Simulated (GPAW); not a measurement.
# S K ELNES/XANES of NaYS2 (R-3m) from DFT, part 2 of 3

What does one-electron theory with a core hole give for the S K edge of NaYS2 (R-3m)?

GPAW 26.7.0; X-ray absorption from dipole matrix elements to empty bands, plane-wave PAW LDA.

So far. Step 2 (The field without a hole): The mesh shows a gap of 2.16 eV, so the hole is first treated in a charged cell, without the excited electron. Step 3 (Spectrum without a core hole, S atom 2): Main maxima below 24 eV (height): 1.8 eV (0.77), 3.9 eV (1.37), 6.7 eV (2.02), 12.8 eV (1.17), 16.8 eV (0.97) and 20.7 eV (0.85). A K edge sees empty p states; the first features are S p mixed into the empty d states of the Y neighbours, and the broad ones above probably into the cations' higher empty bands.

## Step 5: Spectrum with FCH, S atom 2

The holes are 6.9 Å apart. In GPAW the data set carries the hole's charge, so charge=0 means a charged cell and charge=-1 a neutral one. The excited electron is left out and a uniform background balances the charge. After the field has converged, empty bands are computed with the density fixed and the dipole matrix elements are summed.

xas.py reads:

```python
import numpy as np
from ase import Atoms
from ase.parallel import parprint, paropen
from gpaw import GPAW, PW, FermiDirac, Mixer, MixerDif, setup_paths
from gpaw.test import gen
setup_paths.insert(0, '.')
gen('S', name='fch1s', xcname='LDA', corehole=(1, 0, 1), write_xml=True)
from gpaw.mpi import world
world.barrier()

atoms = Atoms('Y3S6Na3',
    cell=[[0, 6.85961402, 0],
     [5.9406, 3.42980701, 0],
     [-1.9802, -1.143269, -6.62233333]],
    scaled_positions=[[0, 0.5, 0.5],
     [0.33333333, 0.83333333, 0.5],
     [0.66666667, 0.16666667, 0.5],
     [0, 0.2426, 0.7278],
     [0.33333333, 0.57593333, 0.7278],
     [0.66666667, 0.90926667, 0.7278],
     [0, 0.7574, 0.2722],
     [0.33333333, 0.09073333, 0.2722],
     [0.66666667, 0.42406667, 0.2722],
     [0, 0, 0],
     [0.33333333, 0.33333333, 0],
     [0.66666667, 0.66666667, 0]],
    pbc=True)
atoms.calc = calc = GPAW(legacy_gpaw=True, mode=PW(500), xc='LDA', setups={3: 'fch1s'},
    kpts={'size': (2, 2, 2), 'gamma': True}, occupations=FermiDirac(0.02),
    charge=0, mixer=Mixer(0.1, 5, 50), maxiter=150,
    convergence={'density': 0.0001}, txt='scf.txt')
energy = atoms.get_potential_energy() + calc.get_reference_energy()
ef = calc.get_fermi_level()
out = dict(energy=energy, fermi=ef, forces=atoms.get_forces().tolist())
parprint(f'all-electron energy {energy:.4f} eV, Fermi level {ef:.4f} eV')
ev = np.array([[calc.get_eigenvalues(k, s) for k in range(len(calc.get_ibz_k_points()))] for s in range(calc.get_number_of_spins())])
out['homo'], out['lumo'], out['counts'] = ev[ev < ef].max(), ev[ev > ef].min(), sorted(set((ev < ef).sum((0, 2)).tolist()))
out['filled'] = (ev[:, 0] < ef).sum(1).tolist()

from ase.units import Ha
from gpaw.xas import dipole_matrix_elements
nb = int(calc.get_number_of_electrons() / 2) + 178
top, nb = nb, nb + 8 + nb // 12
nscf = calc.fixed_density(kpts={'size': (3, 3, 3), 'gamma': True}, nbands=nb,
    convergence={'bands': top, 'eigenstates': 1e-5}, maxiter=60, txt='nscf.txt')
cell = atoms.cell.array
ops = [cell.T @ U.T @ np.linalg.inv(cell.T) for U in nscf.wfs.kd.symmetry.op_scc]
filled = [45]  # bands filled in the ground state, by spin
E = np.arange(-6, 34, 0.1)
fwhm = np.interp(E, [4, 25], [0.9, 3.5])
Y, X, zero, highest = 0, 0, 1e9, 1e9
for spin in range(nscf.get_number_of_spins()):
    wfs = nscf.wfs
    A = dipole_matrix_elements(wfs.setups[3])
    eps = np.zeros((wfs.kd.nibzkpts, nb))
    d = np.zeros((3, A.shape[1], wfs.kd.nibzkpts, nb), complex)
    for kpt in wfs.kpt_u:
        if kpt.s == spin and 3 in kpt.P_ani:
            eps[kpt.k] = kpt.eps_n * Ha
            d[:, :, kpt.k] = (kpt.weight * wfs.nspins / 2) ** 0.5 * np.inner(A, kpt.P_ani[3])
    world.sum(eps)
    world.sum(d)
    T = np.einsum('amkn,bmkn->abkn', d, d.conj()).real
    T = sum(np.einsum('ai,ijkn,bj->abkn', R, T, R) for R in ops) / len(ops)
    empty = np.ones_like(eps, bool) & (np.arange(nb) >= filled[spin])
    zero, highest = min(zero, eps[empty].min()), min(highest, eps[:, top - 1].min())
    lines = [(eps, T, empty)] if spin == 0 else lines + [(eps, T, empty)]
for eps, T, empty in lines:
    f = np.einsum('aakn->akn', T).reshape(3, -1)
    x = eps.ravel() - zero
    w = np.interp(x, E, fwhm) / 2.35482
    g = np.exp(-0.5 * ((E[:, None] - x) / w) ** 2) / (w * (2 * np.pi) ** 0.5)
    Y = Y + (f * empty.ravel()) @ g.T
    X = X + (f * ~empty.ravel()) @ g.T
out.update(E=E.round(2).tolist(), xas=Y.tolist(), xes=X.tolist(), zero=zero, valid=highest - zero, nk=len(eps), nb=nb)
for i in range(0, len(E), 10):
    parprint(f'{E[i]:7.2f}', *(f'{v:10.3e}' for v in Y[:, i]))
import json
with paropen('out.json', 'w') as f:
    json.dump(out, f)
```

Started as:

```console
$ OMP_NUM_THREADS=1 mpirun -n 4 gpaw python xas.py
```

Numbers of over 12 decimals in the logs are rounded to 6 here.

Output:

```text
Input parameters:
  convergence: {density: 0.0001}
  kpts: {gamma: True,
         size: (2, 2, 2)}
  maxiter: 150
  mixer: {backend: pulay,
          beta: 0.1,
          method: separate,
          nmaxold: 5,
          weight: 50}
  mode: {ecut: 500.0,
         name: pw}
  occupations: {fixmagmom: False,
                name: fermi-dirac,
                width: 0.02}
  setups: {3: fch1s}

Initialize ...

[... PAW data sets ...]

Reference energy: -351622.258697  # eV

Spin-paired calculation

[... convergence settings ...]
Symmetries present (total): 1
  [... symmetry matrices ...]

8 k-points: 2 x 2 x 2 Monkhorst-Pack grid + [1/4,1/4,1/4]
8 k-points in the irreducible part of the Brillouin zone
       k-points in crystal coordinates                weights
   0:     0.00000000    0.00000000    0.00000000          1/8
   1:     0.00000000    0.00000000    0.50000000          1/8
   2:     0.00000000    0.50000000    0.00000000          1/8
   3:     0.00000000    0.50000000    0.50000000          1/8
   4:     0.50000000    0.00000000    0.00000000          1/8
   5:     0.50000000    0.00000000    0.50000000          1/8
   6:     0.50000000    0.50000000    0.00000000          1/8
   7:     0.50000000    0.50000000    0.50000000          1/8

Wave functions: Plane wave expansion
  Cutoff energy: 500.000 eV
  Number of coefficients (min, max): 6826, 6891
  Pulay-stress correction: 0.000000 eV/Ang^3 (de/decut=0.000000)
  Using FFTW library
  Wavefunction extrapolation:
    Improved wavefunction reuse through dual PAW basis

Occupation numbers: Fermi-Dirac:
  width: 0.0200  # eV

Eigensolver
   Davidson(niter=2)

Densities:
  Coarse grid: 36*36*40 grid
  Fine grid: 72*72*80 grid
  Total Charge: 1.000000

Density mixing:
  Method: separate
  Backend: pulay
  Linear mixing parameter: 0.1
  old densities: 5
  Width of damping distribution: 1.1
  Damping of long wavelength oscillations: 50

[... Hamiltonian set-up ...]
Number of atoms: 12
Number of atomic orbitals: 84
Number of bands in calculation: 58
Number of valence electrons: 90
Bands to converge: occupied

... initialized

Initializing position-dependent things.

Density initialized from atomic densities
Creating initial wave functions:
  58 bands from LCAO basis set

                      Na

              Na
                S
       Na
         SY        SY
                      S

             YS

       S

Atomic positions and initial magnetic moments

Positions:
   0 Y      1.980200    1.143269   -3.311167    ( 0.0000,  0.0000,  0.0000)
   1 Y      3.960400    4.573076   -3.311167    ( 0.0000,  0.0000,  0.0000)
   2 Y      0.000000    4.573076   -3.311167    ( 0.0000,  0.0000,  0.0000)
   3 S      0.000000    0.000000   -4.819734    ( 0.0000,  0.0000,  0.0000)
   4 S      1.980200    3.429807   -4.819734    ( 0.0000,  0.0000,  0.0000)
   5 S      3.960400    6.859614   -4.819734    ( 0.0000,  0.0000,  0.0000)
   6 S      3.960400    2.286538   -1.802599    ( 0.0000,  0.0000,  0.0000)
   7 S     -0.000000    2.286538   -1.802599    ( 0.0000,  0.0000,  0.0000)
   8 S      1.980200    5.716345   -1.802599    ( 0.0000,  0.0000,  0.0000)
   9 Na     0.000000    0.000000    0.000000    ( 0.0000,  0.0000,  0.0000)
  10 Na     1.980200    3.429807    0.000000    ( 0.0000,  0.0000,  0.0000)
  11 Na     3.960400    6.859614    0.000000    ( 0.0000,  0.0000,  0.0000)

Unit cell:
           periodic     x           y           z      points  spacing
  1. axis:    yes    0.000000    6.859614    0.000000    36     0.1650
  2. axis:    yes    5.940600    3.429807    0.000000    36     0.1581
  3. axis:    yes   -1.980200   -1.143269   -6.622333    40     0.1656

  Lengths:   6.859614   6.859614   7.005966
  Angles:  109.048605  99.391818  60.000000

Effective grid spacing dv^(1/3) = 0.1733

iter:   1   -91.899736
iter:   2   -90.453527   -1.45  -1.12
iter:   3   -88.162263   -0.93  -1.19
iter:   4   -88.133692   -2.17  -1.48
iter:   5   -88.186312   -1.93  -1.54
iter:   6   -88.114409   -2.11  -1.96
iter:   7   -88.082364   -2.62  -2.21
iter:   8   -88.079705c  -4.11  -2.57
iter:   9   -88.079052c  -3.49  -2.79
iter:  10   -88.076975c  -4.01  -2.80
iter:  11   -88.076924c  -5.31  -3.38
iter:  12   -88.076891c  -5.94  -3.47
iter:  13   -88.076894c  -5.99  -3.64
iter:  14   -88.076884c  -6.62  -3.70
iter:  15   -88.076880c  -6.79  -3.78
iter:  16   -88.076881c  -6.43  -3.86
iter:  17   -88.076882c  -7.07  -4.08c
iter:  18   -88.076881c  -7.39  -4.25c
iter:  19   -88.076881c  -8.17c -4.56c

Converged after 19 iterations.

Dipole moment: (-0.578037, -0.333730, -0.439546) |e|*Ang

Energy contributions relative to reference atoms: (reference = -351622.258697)

Kinetic:        +35.173138
Potential:      -58.656348
External:        +0.000000
XC:             -63.844726
Entropy (-ST):   -0.000000
Local:           -0.748945
SIC:             +0.000000
--------------------------
Free energy:    -88.076881
Extrapolated:   -88.076881

Showing only first 2 kpts
 Kpt  Band  Eigenvalues  Occupancy
  0    43      3.37839    2.00000
  0    44      3.40389    2.00000
  0    45      6.80038    0.00000
  0    46      6.80620    0.00000

  1    43      3.28993    2.00000
  1    44      3.31134    2.00000
  1    45      6.84136    0.00000
[...]
Fermi level: 4.39826

Gap: 2.188 eV
Transition (v -> c):
  (s=0, k=0, n=44, [0.00, 0.00, 0.00]) -> (s=0, k=3, n=45, [0.00, 0.50, 0.50])
Direct/indirect transitions are different
Direct gap: 2.435 eV
Transition at: (s=0, k=3, n=44, [0.00, 0.50, 0.50])

Forces in eV/Ang:
  0 Y     0.85534    0.49383    0.68861
  1 Y    -0.85233    0.49431    0.70379
  2 Y     0.00192   -0.98530    0.70378
  3 S    -0.00196   -0.00113   -0.29622
  4 S     0.00130    0.00917    0.15419
  5 S     0.00859   -0.00346    0.15419
  6 S     0.01220    0.00705   -0.49953
  7 S     0.03562   -0.09050   -0.49731
  8 S    -0.06057    0.07610   -0.49731
  9 Na   -0.19854   -0.11462   -0.20048
 10 Na   -0.00057    0.23018   -0.20926
 11 Na    0.19906   -0.11559   -0.20926
Scalar-relativistic atomic LDA calculation for S (Sulfur, Z=16)
Core hole in 1s state (1s occupation: 1.0)
450 radial gridpoints.
|------------------------------------------------|
|------------------------------------------------|
[... the atom generator's iteration count ...]

Energy contributions:
-------------------------
Kinetic:     +307.027779
XC:           -20.036781
Potential:   -593.463960
-------------------------
Total:       -306.472962

state      eigenvalue         ekin         rmax
-----------------------------------------------
1s^1.0 :   -94.587655   125.271961        0.063
2s^2.0 :    -9.346963    20.537295        0.374
2p^6.0 :    -7.528664    20.376522        0.303
3s^2.0 :    -1.141348     3.532854        1.290
3p^4.0 :    -0.722112     2.839097        1.384
-----------------------------------------------
(units: Bohr and Hartree)

Generating PAW setup
Kinetic energy of the core from tauc = 289.375410
Cutoffs:
rc(s)=1.840
rc(p)=1.850
rc(d)=1.700
rc(vbar)=1.720
rc(comp)=1.430
rc(nct)=1.850

Kinetic energy of the core states: 288.605682
Charge: 1.0
Core electrons: 9.0
Valence electrons: 6.0
Pseudo-core charge: 0.024693
Shape function alpha=4.890
Pseudo-electron charge 6.344591
state    eigenvalue         norm
--------------------------------
3s(2) :    -1.141348     1.235204
*s    :    -0.141348
3p(4) :    -0.722112     0.962372
*p    :     0.277888
*d    :     0.000000
--------------------------------

Diagonalizing with gridspacing h=0.050

state   all-electron     PAW
-------------------------------
3s:      -1.141348    -1.142157
3p:      -0.722112    -0.722797
*d:                   -0.153507
*f:                   -0.016109
-------------------------------
all-electron energy -351710.3356 eV, Fermi level 4.3983 eV
[...]
31.00  1.989e-06  1.978e-06  1.930e-06
  32.00  1.920e-06  1.914e-06  2.119e-06
  33.00  1.951e-06  1.951e-06  2.357e-06
```

Wall time 2.1 min (4 MPI ranks of Intel Xeon 6975P-C (Granite Rapids), shared host); peak memory 0.55 GiB; 8.3 min of CPU time.

The S K spectrum, S atom 2, full core hole (charged cell) (energy from the lowest empty level; intensity scaled to a mean of 1 over the first 20 eV; polarised curves are means over the symmetry-equivalent atoms):

```
E (eV)  isotropic  ε ⊥ c  ε ∥ c
  -2.0       0.00   0.00   0.00
  -0.5       0.04   0.02   0.08
   1.0       0.69   0.66   0.74
   2.5       1.02   1.18   0.71
   4.0       1.34   1.22   1.60
   5.5       1.72   1.56   2.02
   7.0       1.42   1.59   1.06
   8.5       0.88   0.97   0.70
  10.0       0.71   0.65   0.82
  11.5       0.93   0.90   0.99
  13.0       0.85   0.74   1.08
  14.5       0.99   0.96   1.03
  16.0       0.95   1.01   0.83
  17.5       0.72   0.75   0.67
  19.0       0.83   0.83   0.83
  20.5       0.92   0.92   0.92
  22.0       0.83   0.84   0.82
  23.5       0.85   0.85   0.85
  25.0       1.05   1.03   1.08
  26.5       1.21   1.24   1.16
  28.0       1.14   1.22   0.99
  29.5       0.91   0.97   0.80
  31.0       0.77   0.78   0.76
```

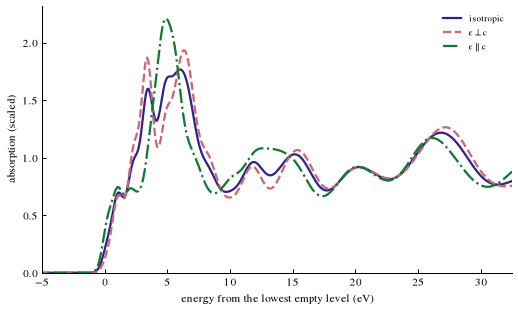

The S K edge, S atom 2, full core hole (charged cell): main maxima at 3.5, 6.0 and 15.2 eV.

Main maxima below 24 eV (height): 1.1 eV (0.70), 3.5 eV (1.60), 6.0 eV (1.77), 11.9 eV (0.96), 15.2 eV (1.03) and 20.3 eV (0.92). 

The hole costs E(hole) − E(ground) = 2468.04 eV, and the lowest empty level of the hole cell on the spectrum's mesh lies at 5.82 eV, which puts the zero at 2473.85 eV. One term is added: -16.82 eV, since the hole is spin-paired here and a spin-polarised one costs that much less in the free atom (computed apart). The photon energy is then 2457.03 eV. The functional and the charged cell's background leave an error in such absolute values: in the free atom LDA prices this hole 9.1 eV below PBE (computed apart), and PBE is itself good to a few eV.

## Step 6: Spectrum with HCH, S atom 2

The holes are 6.9 Å apart. The data set carries half a charge, which charge=0 leaves uncompensated but for the background. Half a hole is Slater's transition state, a compromise that weakens the attraction. After the field has converged, empty bands are computed with the density fixed and the dipole matrix elements are summed.

Changed against the first core-hole run: core hole from full to half.

xas.py: that of step 5 with these lines changed.

```diff
@@ -6,3 +6,3 @@
 setup_paths.insert(0, '.')
-gen('S', name='fch1s', xcname='LDA', corehole=(1, 0, 1), write_xml=True)
+gen('S', name='hch1s', xcname='LDA', corehole=(1, 0, 0.5), write_xml=True)
 from gpaw.mpi import world
@@ -27,3 +27,3 @@
     pbc=True)
-atoms.calc = calc = GPAW(legacy_gpaw=True, mode=PW(500), xc='LDA', setups={3: 'fch1s'},
+atoms.calc = calc = GPAW(legacy_gpaw=True, mode=PW(500), xc='LDA', setups={3: 'hch1s'},
     kpts={'size': (2, 2, 2), 'gamma': True}, occupations=FermiDirac(0.02),
```

Output:

```text
Input parameters:
  convergence: {density: 0.0001}
  kpts: {gamma: True,
         size: (2, 2, 2)}
  maxiter: 150
  mixer: {backend: pulay,
          beta: 0.1,
          method: separate,
          nmaxold: 5,
          weight: 50}
  mode: {ecut: 500.0,
         name: pw}
  occupations: {fixmagmom: False,
                name: fermi-dirac,
                width: 0.02}
  setups: {3: hch1s}

Initialize ...

[...]
*p    :     0.525881
*d    :     0.000000
--------------------------------

Diagonalizing with gridspacing h=0.050

state   all-electron     PAW
-------------------------------
3s:      -0.872749    -0.873465
3p:      -0.474119    -0.474660
*d:                   -0.023368
*f:                    0.031416
-------------------------------
all-electron energy -352965.1628 eV, Fermi level 4.2381 eV
[...]
32.00  2.141e-06  2.138e-06  2.184e-06
  33.00  2.143e-06  2.141e-06  2.439e-06
[key lines of the parts left out:]
Converged after 17 iterations.
Dipole moment: (-0.249330, -0.143951, -0.197397) |e|*Ang
Free energy:    -78.226124
Fermi level: 4.23812
```

The job ended after 2.1 min (4 MPI ranks; peak memory 0.55 GiB).

```
E (eV)  first run  this run
  -2.0       0.00      0.00
  -1.0       0.00      0.00
   0.0       0.20      0.20
   1.0       0.69      0.65
   2.0       0.84      0.73
   3.0       1.30      1.01
   4.0       1.34      1.23
   5.0       1.70      1.60
   6.0       1.77      1.78
   7.0       1.42      1.66
   8.0       0.98      1.20
   9.0       0.77      0.88
  10.0       0.71      0.75
  11.0       0.83      0.82
  12.0       0.96      0.99
  13.0       0.85      0.88
  14.0       0.92      0.91
  15.0       1.03      1.02
  16.0       0.95      0.97
  17.0       0.77      0.79
  18.0       0.72      0.71
  19.0       0.83      0.79
  20.0       0.91      0.88
  21.0       0.90      0.88
  22.0       0.83      0.81
  23.0       0.82      0.76
  24.0       0.90      0.81
  25.0       1.05      0.94
  26.0       1.18      1.09
  27.0       1.22      1.18
  28.0       1.14      1.16
  29.0       0.99      1.04
  30.0       0.84      0.89
  31.0       0.77      0.78
  32.0       0.78      0.76
```

The scaled spectrum changes by 10 % r.m.s. The highest intensity below 16 eV goes from 6.0 eV (1.77) to 6.3 eV (1.81).

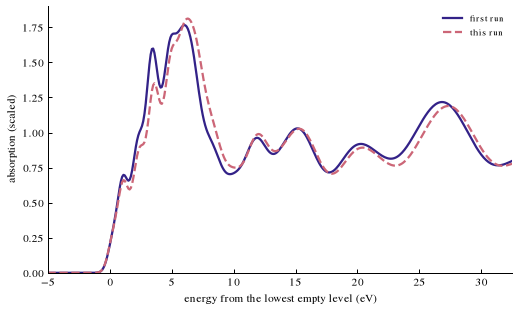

The effect of the change (core hole from full to half).

## Step 7: Reference energy of the cell

The cell and mesh change for the next run, so it gets a reference energy of its own.

scf.py reads:

```python
import numpy as np
from ase import Atoms
from ase.parallel import parprint, paropen
from gpaw import GPAW, PW, FermiDirac, Mixer, MixerDif, setup_paths
from gpaw.test import gen
setup_paths.insert(0, '.')
gen('S', name='nch1s', xcname='LDA', corehole=(1, 0, 0), write_xml=True)
from gpaw.mpi import world
world.barrier()

atoms = Atoms('YS2Na',
    cell=[[-1.9802, 3.42980701, 0],
     [1.9802, 3.42980701, 0],
     [-1.9802, -1.143269, -6.62233333]],
    scaled_positions=[[0.5, 0, 0.5],
     [0.7574, 0.4852, 0.7278],
     [0.2426, 0.5148, 0.2722],
     [0, 0, 0]],
    pbc=True)
atoms.calc = calc = GPAW(legacy_gpaw=True, mode=PW(500), xc='LDA', setups={1: 'nch1s'},
    kpts={'size': (4, 4, 4), 'gamma': True}, occupations=FermiDirac(0.02),
    charge=0, mixer=Mixer(0.1, 5, 50), maxiter=150,
    convergence={'density': 0.0001}, txt='scf.txt')
energy = atoms.get_potential_energy() + calc.get_reference_energy()
ef = calc.get_fermi_level()
out = dict(energy=energy, fermi=ef, forces=atoms.get_forces().tolist())
parprint(f'all-electron energy {energy:.4f} eV, Fermi level {ef:.4f} eV')
ev = np.array([[calc.get_eigenvalues(k, s) for k in range(len(calc.get_ibz_k_points()))] for s in range(calc.get_number_of_spins())])
out['homo'], out['lumo'], out['counts'] = ev[ev < ef].max(), ev[ev > ef].min(), sorted(set((ev < ef).sum((0, 2)).tolist()))
out['filled'] = (ev[:, 0] < ef).sum(1).tolist()
import json
with paropen('out.json', 'w') as f:
    json.dump(out, f)
```

Started as:

```console
$ OMP_NUM_THREADS=1 mpirun -n 4 gpaw python scf.py
```

Output:

```text
Input parameters:
  convergence: {density: 0.0001}
  kpts: {gamma: True,
         size: (4, 4, 4)}
  maxiter: 150
  mixer: {backend: pulay,
          beta: 0.1,
          method: separate,
          nmaxold: 5,
          weight: 50}
  mode: {ecut: 500.0,
         name: pw}
  occupations: {fixmagmom: False,
                name: fermi-dirac,
                width: 0.02}
  setups: {1: nch1s}

Initialize ...

[...]
warnings.warn('Using symmetrized grid: ({},{},{}).\n'.format(*N_c))
<dir> UserWarning: Using symmetrized grid: (40,40,40).

  warnings.warn('Using symmetrized grid: ({},{},{}).\n'.format(*N_c))
<dir> UserWarning: Initial realspace grid (21,21,40) inconsistent with symmetries.
  warnings.warn(
<dir> UserWarning: Using symmetrized grid: (40,40,40).

  warnings.warn('Using symmetrized grid: ({},{},{}).\n'.format(*N_c))
all-electron energy -118059.4518 eV, Fermi level 4.1502 eV
[key lines of the parts left out:]
Converged after 14 iterations.
Dipole moment: (-0.000000, -0.000000, 0.000000) |e|*Ang
Free energy:    -23.688976
Fermi level: 4.15015
```

The job ended after 13 s (4 MPI ranks; peak memory 0.28 GiB).

(Continued in part 3 of 3.)

[Banner, clock and machine lines of the logs are left out without a mark of their own.]

[Logs are printed without paths, hosts, clocks, repeated set-up lines and the standing remarks that a program may print on its own settings, such as how far it seeks lower states.]

[Hosts, paths, dates, database ids (printed as entryN), source tags and the programs' standing remarks are cut or masked in the printed files.]

[Lists of maxima count a maximum above −3 eV only where it reaches 4 % of the highest in the window and stands out from its surroundings by 2 % of it (1.5 % where it reaches 55 %); shoulders and weaker maxima are passed over, and of the rest the first, up to two pre-edge ones and the few strongest are named.]
